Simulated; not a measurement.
ZnO (4 atoms in the cell), run with an electronic-structure code.

```
crystal:
  lattice:
    - [2.6727831, 0.0, 0.0]
    - [-1.33639155, 2.31469806, 0.0]
    - [0.0, 0.0, 3.93794037]
  atoms:
    - { symbol: Zn, position: [0.3333333333, 0.6666666667, 0.0] }
    - { symbol: Zn, position: [0.6666666667, 0.3333333333, 0.5] }
    - { symbol: O, position: [0.3333333333, 0.6666666667, 0.3821] }
    - { symbol: O, position: [0.6666666667, 0.3333333333, 0.8821] }
basis:
  ecutwfc: 420
kpoints:
  mp_grid: { grid: [12, 12, 6] }
hamiltonian:
  xc: pbe
scf:
  occupations: { method: gaussian, width: 0.05 }
  max_iter: 60
output:
  forces: true
  eigenvalues: true
  stress: true
```

Command:
```bash
dft run input.yaml --threads 1 --pin off --max-ram 2560MiB --backend cpu --events-out ev --progress --plain --runs-dir out
```

### Will this run converge, and how?

The run converged; it took 6 iterations. The residual falls at every step. The input holds a fault (a lattice far too small). The SCF closed all the same, which doesn't make the results meaningful for the real system.

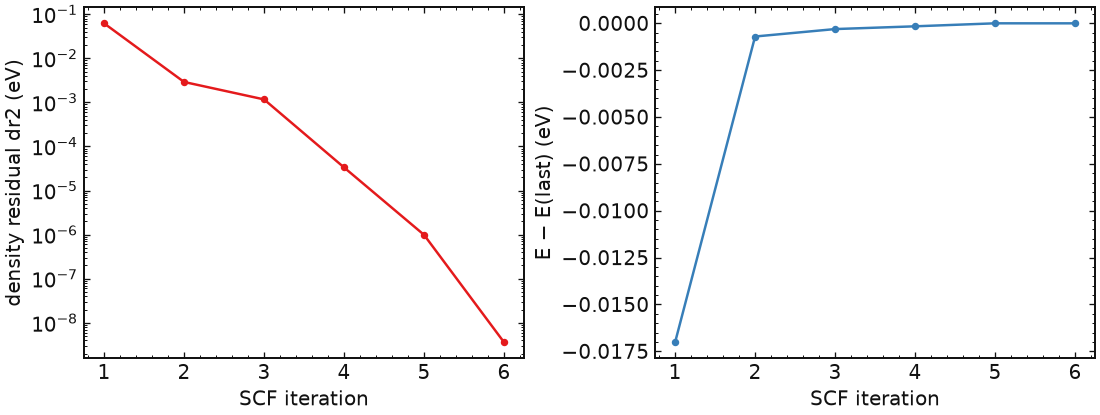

SCF iterations of a calculation: density residual dr2, Harris–Foulkes energy less its last value. The starting density is a sum of atomic densities corrected by a trained network.

The run behind this (4 atoms in its input) took 5.2 s on one thread of AMD EPYC 7R43 (Zen 3), with a peak memory of 0.38 GiB. The host was shared with other jobs. The program was a development build.
